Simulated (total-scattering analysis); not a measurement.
# Glassy 51SiO₂–14Al₂O₃–34ZnO (mol %): G(r) peak by peak

The sample is glassy 51SiO₂–14Al₂O₃–34ZnO (mol %) at 300 K, 600 atoms in a periodic box. The method: classical molecular dynamics, Morse and Coulomb pair potential with partial charges (Pedone, Malavasi, Menziani, Cormack and Segre, J. Phys. Chem. B 110, 11780 (2006)). The density is 3.39 g/cm³. All curves are averages over 8.0 ps. How it was made: 600 atoms placed at random at 2.97 g/cm³, melted at 4000 K for 8 ps, cooled at 150 K/ps. So fast a quench leaves no time for crystals.

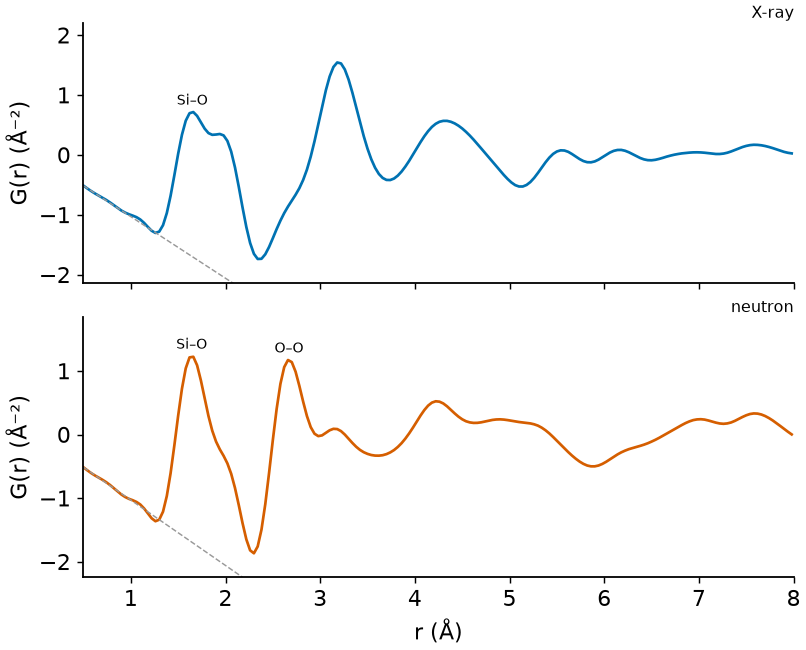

In the X-ray curve the peak at 1.65 Å comes mainly from Si–O pairs. In the neutron curve the peak at 1.64 Å comes mainly from Si–O pairs and that at 2.67 Å from O–O pairs. X-rays bring out Zn–Si (12 % of their weight at Q = 0, 3 % for neutrons), neutrons O–O (45 % against 16 %). At small r no two atoms meet, and G(r) follows −4πρ₀r (dashed) with ρ₀ = 0.0819 atoms per Å³. Measured curves are checked by that slope. The curves include the broadening of a measurement up to Q = 18 Å⁻¹ with a Lorch window.

Values given without a source come from calculations.

Cost of the run (LAMMPS, dynamics of 30437 steps in all, Al58Zn70Si105O367, 600 atoms): 74 s of wall time on 1 thread of Arm Neoverse V2, shared host.
